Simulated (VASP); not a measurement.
# Born-charge calculation of SiC (part 1 of 2)

System: SiC (2 atoms in the cell).
Method: Kohn-Sham DFT of a periodic cell, LDA, VASP PAW LDA potentials, recommended, no spin polarisation (VASP 6.6.1).

The structure derives from an entry of the Crystallography Open Database.

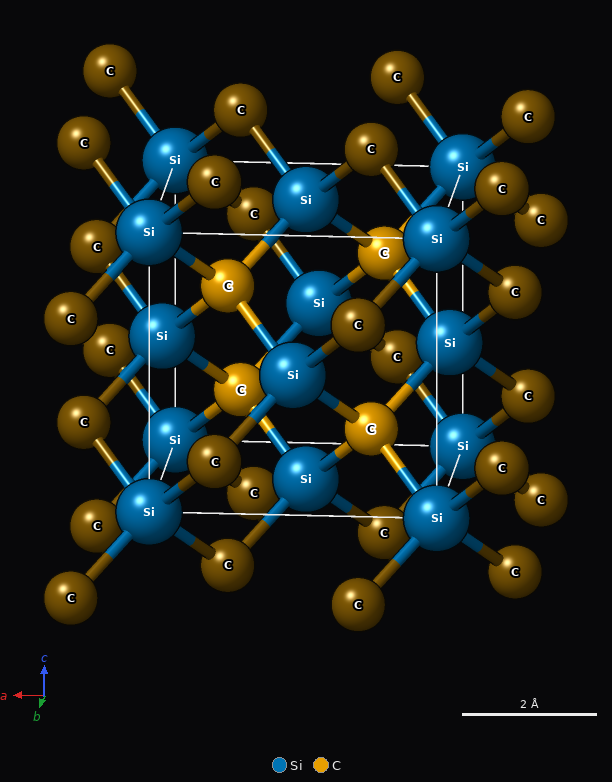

Figure 1. The structure as given in the input (ball-and-stick view of the cell 4 times as large as that of the calculation, set on its symmetry axes, seen at an oblique angle; neighbours outside the cell are drawn fainter). An atom can appear more than once, as a periodic image. Near neighbours in the periodic cell (some may lie outside the picture): Si has 4 C at 1.87 Å; C has 4 Si at 1.87 Å.

INCAR
```
ALGO = Normal ; EDIFF = 1E-8
ENCUT = 350 ; IBRION = 8
ISIF = 2 ; ISMEAR = 0
LASPH = True ; LCHARG = False
LEPSILON = True ; LREAL = False
LWAVE = False ; NELM = 80
NSW = 1 ; PREC = Accurate
SIGMA = 0.02
```

KPOINTS
```
k-points
0
Gamma
  6 6 6
```

POSCAR
```
SiC                                     
1.0
    0.0000000000      2.1553537109      2.1553537109
    2.1553537109     -0.0000000000      2.1553537109
    2.1553537109      2.1553537109      0.0000000000
  Si              C             
     1     1
Direct
     0.0000000000000000    0.0000000000000000    0.0000000000000000
     0.2500000000000000    0.2500000000000000    0.2500000000000000
```

Run on 1 thread of Intel Xeon (Sapphire Rapids), 360 GiB of memory available, shared host.

Launch command:
```bash
cat potpaw_LDA.64/Si/POTCAR potpaw_LDA.64/C/POTCAR > POTCAR
mpirun -np 1 vasp_std > vasp.out
```

OSZICAR
```
N       E                     dE             d eps       ncg     rms          rms(c)
DAV:   1    -0.483693904250E+01   -0.48369E+01   -0.33546E+03   288   0.596E+02
DAV:   2    -0.185469371349E+02   -0.13710E+02   -0.12462E+02   376   0.806E+01
DAV:   3    -0.187308093678E+02   -0.18387E+00   -0.18387E+00   328   0.113E+01
DAV:   4    -0.187312030009E+02   -0.39363E-03   -0.39363E-03   384   0.499E-01
DAV:   5    -0.187312030794E+02   -0.78526E-07   -0.78525E-07   312   0.740E-03    0.935E+00
DAV:   6    -0.167515163104E+02    0.19797E+01   -0.80864E+00   280   0.161E+01    0.418E+00
DAV:   7    -0.166606833164E+02    0.90833E-01   -0.39270E-01   384   0.433E+00    0.184E+00
DAV:   8    -0.166403941393E+02    0.20289E-01   -0.25413E-02   264   0.126E+00    0.175E-01
DAV:   9    -0.166402073470E+02    0.18679E-03   -0.90046E-04   392   0.239E-01    0.888E-02
DAV:  10    -0.166402120660E+02   -0.47190E-05   -0.73511E-05   304   0.621E-02    0.263E-02
[... 93 further cycles ...]
RMM:   2    -0.123059969150E+00    0.17958E-02   -0.22302E-03  1143   0.499E-01    0.212E-01
RMM:   3    -0.123127930855E+00   -0.67962E-04   -0.82368E-04  1083   0.229E-01    0.106E-01
RMM:   4    -0.124256126492E+00   -0.11282E-02   -0.75756E-04  1096   0.200E-01    0.192E-02
RMM:   5    -0.124221483982E+00    0.34643E-04   -0.84930E-06  1204   0.314E-02    0.220E-03
RMM:   6    -0.124245175462E+00   -0.23691E-04   -0.60143E-07  1224   0.457E-03    0.880E-04
RMM:   7    -0.124240643231E+00    0.45322E-05    0.62396E-08  1251   0.831E-04    0.143E-04
RMM:   8    -0.124241679538E+00   -0.10363E-05   -0.26663E-08  1243   0.200E-04    0.341E-05
RMM:   9    -0.124241497298E+00    0.18224E-06   -0.23284E-08  1314   0.392E-05    0.124E-05
RMM:  10    -0.124241562494E+00   -0.65196E-07    0.61476E-09  1295   0.146E-05    0.175E-06
RMM:  11    -0.124241564340E+00   -0.18470E-08    0.12871E-08  1191   0.263E-06    0.523E-07
 Linear response finished
```

Parts of OUTCAR
```
EDIFF = 1E-8
   ENCUT = 350
   IBRION = 8
   ISIF = 2
   ISMEAR = 0
   LASPH = True
   LEPSILON = True
   LREAL = False
   NELM = 80
   NSW = 1
   PREC = Accurate

 ion  position               nearest neighbor table
   1  0.000  0.000  0.000-   2 1.87   2 1.87   2 1.87   2 1.87
   2  0.250  0.250  0.250-   1 1.87   1 1.87   1 1.87   1 1.87

  LATTYP: Found a face centered cubic cell.
 ALAT       =     4.3107074218

  Lattice vectors:

 A1 = (   0.0000000000,   2.1553537109,   2.1553537109)
 A2 = (   2.1553537109,   0.0000000000,   2.1553537109)
 A3 = (   2.1553537109,   2.1553537109,   0.0000000000)

Analysis of symmetry for initial positions (statically):
=====================================================================
 Subroutine PRICEL returns:
 Original cell was already a primitive cell.

 Routine SETGRP: Setting up the symmetry group for a
 face centered cubic supercell.

 Subroutine GETGRP returns: Found 24 space group operations
 (whereof 24 operations were pure point group operations)
 out of a pool of 48 trial point group operations.

The static configuration has the point symmetry T_d .

Analysis of symmetry for dynamics (positions and initial velocities):
=====================================================================
 Subroutine PRICEL returns:
 Original cell was already a primitive cell.

 Routine SETGRP: Setting up the symmetry group for a
 face centered cubic supercell.

 Subroutine GETGRP returns: Found 24 space group operations
 (whereof 24 operations were pure point group operations)
 out of a pool of 48 trial point group operations.

The dynamic configuration has the point symmetry T_d .

 Subroutine INISYM returns: Found 24 space group operations
 (whereof 24 operations are pure point group operations),
 and found     1 'primitive' translations

----------------------------------------------------------------------------------------

                                     Primitive cell

  volume of cell :      20.0256

  direct lattice vectors                    reciprocal lattice vectors
     0.000000000  2.155353711  2.155353711    -0.231980485  0.231980485  0.231980485
     2.155353711  0.000000000  2.155353711     0.231980485 -0.231980485  0.231980485
     2.155353711  2.155353711  0.000000000     0.231980485  0.231980485 -0.231980485

  length of vectors
     3.048130450  3.048130450  3.048130450     0.401801987  0.401801987  0.401801987

  position of ions in fractional coordinates (direct lattice)
     0.000000000  0.000000000  0.000000000
     0.250000000  0.250000000  0.250000000

  ion indices of the primitive-cell ions
   primitive index   ion index
                 1           1
                 2           2

----------------------------------------------------------------------------------------

 KPOINTS: k-points

Automatic generation of k-mesh.
 Grid dimensions read from file:
 generate k-points for:    6    6    6

 Generating k-lattice:

  Cartesian coordinates                     Fractional coordinates (reciprocal lattice)
    -0.038663414  0.038663414  0.038663414     0.166666667  0.000000000  0.000000000
     0.038663414 -0.038663414  0.038663414     0.000000000  0.166666667  0.000000000
     0.038663414  0.038663414 -0.038663414     0.000000000  0.000000000  0.166666667

  Length of vectors
     0.066966998  0.066966998  0.066966998

  Shift w.r.t. Gamma in fractional coordinates (k-lattice)
     0.000000000  0.000000000  0.000000000

 Subroutine IBZKPT returns following result:
 ===========================================

 Found     16 irreducible k-points:

 Following reciprocal coordinates:
            Coordinates               Weight
  0.000000  0.000000  0.000000      1.000000
  0.166667  0.000000  0.000000      8.000000
  0.333333  0.000000  0.000000      8.000000
  0.500000  0.000000  0.000000      4.000000
  0.166667  0.166667  0.000000      6.000000
  0.333333  0.166667  0.000000     24.000000
  0.500000  0.166667  0.000000     24.000000
 -0.333333  0.166667  0.000000     24.000000
 -0.166667  0.166667  0.000000     12.000000
  0.333333  0.333333  0.000000      6.000000
  0.500000  0.333333  0.000000     24.000000
 -0.333333  0.333333  0.000000     12.000000
  0.500000  0.500000  0.000000      3.000000
  0.500000  0.333333  0.166667     24.000000
 -0.333333  0.333333  0.166667     24.000000
 -0.333333  0.500000  0.166667     12.000000
   k-points           NKPTS =     16   k-points in BZ     NKDIM =     16   number of bands    NBANDS=      8
   number of dos      NEDOS =    301   number of ions     NIONS =      2
   total plane-waves  NPLWV =   8000
   dimension x,y,z NGX =    20 NGY =   20 NGZ =   20
   dimension x,y,z NGXF=    40 NGYF=   40 NGZF=   40
   ions per type =               1   1
   NGX,Y,Z   is equivalent  to a cutoff of  10.91, 10.91, 10.91 a.u.
   NGXF,Y,Z  is equivalent  to a cutoff of  21.82, 21.82, 21.82 a.u.
 SYSTEM =  unknown system
   PREC   = accura    normal or accurate (medium, high low for compatibility)
   ISTART =      0    job   : 0-new  1-cont  2-samecut
   ICHARG =      2    charge: 1-file 2-atom 10-const
   ISPIN  =      1    spin polarized calculation?
   LNONCOLLINEAR =      F non collinear calculations
   LSORBIT =      F    spin-orbit coupling
   LASPH  =      T    aspherical Exc in radial PAW
   ENCUT  =  350.0 eV  25.72 Ry    5.07 a.u.   4.65  4.65  4.65*2*pi/ulx,y,z
   NELM   =     80;   NELMIN=  2; NELMDL= -5     # of ELM steps
   EDIFF  = 0.1E-07   stopping-criterion for ELM
   LREAL  =      F    real-space projection
   EDIFFG = 0.1E-06   stopping-criterion for IOM
   NSW    =      1    number of steps for IOM
   IBRION =      8    ionic relax: 0-MD 1-quasi-New 2-CG
   NFREE  =      0    steps in history (QN), initial steepest desc. (CG)
   ISIF   =      2    stress and relaxation
   ISYM   =      2    0-nonsym 1-usesym 2-fastsym
   POTIM  = 0.5000    time-step for ionic-motion
   TEBEG  =    0.0;   TEEND  =   0.0 temperature during run
   PSTRESS=    0.0 pullay stress
   NELECT =       8.0000    total number of electrons
   NUPDOWN=      -1.0000    fix difference up-down
   EMIN   =  10.00;   EMAX   =-10.00  energy-range for DOS
   EFERMI =   0.00;   METHOD = LEGACY
   ISMEAR =     0;   SIGMA  =   0.02  broadening in eV -4-tet -1-fermi 0-gaus
   EFERMI_NEDOS =   21; number of points for ismear=-14 and -15
   IALGO  =     38    algorithm
   IMIX   =      4    mixing-type and parameters
     AMIX     =   0.40;   BMIX     =  1.00
     AMIX_MAG =   1.60;   BMIX_MAG =  1.00
  volume/ion in A,a.u.               =      10.01        67.57
  Fermi-wavevector in a.u.,A,eV,Ry     =   1.205710  2.278462 19.779295  1.453737
  Thomas-Fermi vector in A             =   2.341399
   LORBIT       =      0    0 simple, 1 ext, 2 COOP (PROOUT), +10 PAW based schemes
   GGA     = CA    functional components
   LHFCALC =     F    Hartree Fock is set to
   AEXX    =    0.0000 exact exchange contribution
   IVDW    =     0    specifies the selected vdW correction
   LEPSILON=     T    determine dielectric tensor
   LRPA    =     F    only Hartree local field effects (RPA)
 non-spin polarized calculation
 Gauss-broadening in eV      SIGMA  =   0.02
  energy-cutoff  :      350.00
  volume of cell :       20.03
 maximum number of plane-waves:       310
 NGX is ok and might be reduce to    20
   NGX =  9   NGY =  9   NGZ =  9

--------------------------------------- Ionic step        1  -------------------------------------------

 number of electron       8.0000002 magnetization

 E-fermi :   8.5743     XC(G=0): -11.6955     alpha+bet :-17.1751

 val. band max:        8.4473467785   @ k =   0.0000   0.0000   0.0000
 cond. band min:       9.7149539494   @ k =   0.5000   0.5000   0.0000
 fundamental gap:      1.2676071709
 Fermi energy:         8.5742668832

 k-point     1 :       0.0000    0.0000    0.0000
  band No.  band energies     occupation
      1      -7.1395      2.00000
      2       8.4473      2.00000
      3       8.4473      2.00000
      4       8.4473      2.00000
      5      15.1032      0.00000
      6      15.8630      0.00000
      7      15.8630      0.00000
      8      15.8630      0.00000

 k-point     2 :       0.1667    0.0000    0.0000
  band No.  band energies     occupation
      1      -6.5843      2.00000
      2       6.0659      2.00000
      3       8.1157      2.00000
      4       8.1157      2.00000
      5      15.0342      0.00000
      6      16.3885      0.00000
      7      16.3885      0.00000
      8      17.0462      0.00000

 k-point     3 :       0.3333    0.0000    0.0000
  band No.  band energies     occupation
      1      -5.0031      2.00000
      2       2.1795      2.00000
      3       7.5942      2.00000
      4       7.5942      2.00000
      5      14.3691      0.00000
      6      16.1525      0.00000
      7      16.1525      0.00000
      8      18.5100      0.00000

 k-point     4 :       0.5000    0.0000    0.0000
  band No.  band energies     occupation
      1      -3.3998      2.00000
      2      -0.2979      2.00000
      3       7.3846      2.00000
      4       7.3846      2.00000
      5      14.1260      0.00000
      6      15.7086      0.00000
      7      15.7086      0.00000
      8      18.5808      0.00000
```

The VASP run behind this (2 atoms in its input) took 23 s of wall time on one MPI rank of Intel Xeon Platinum 8488C (Sapphire Rapids). The machine was shared with other jobs, which can slow a run.
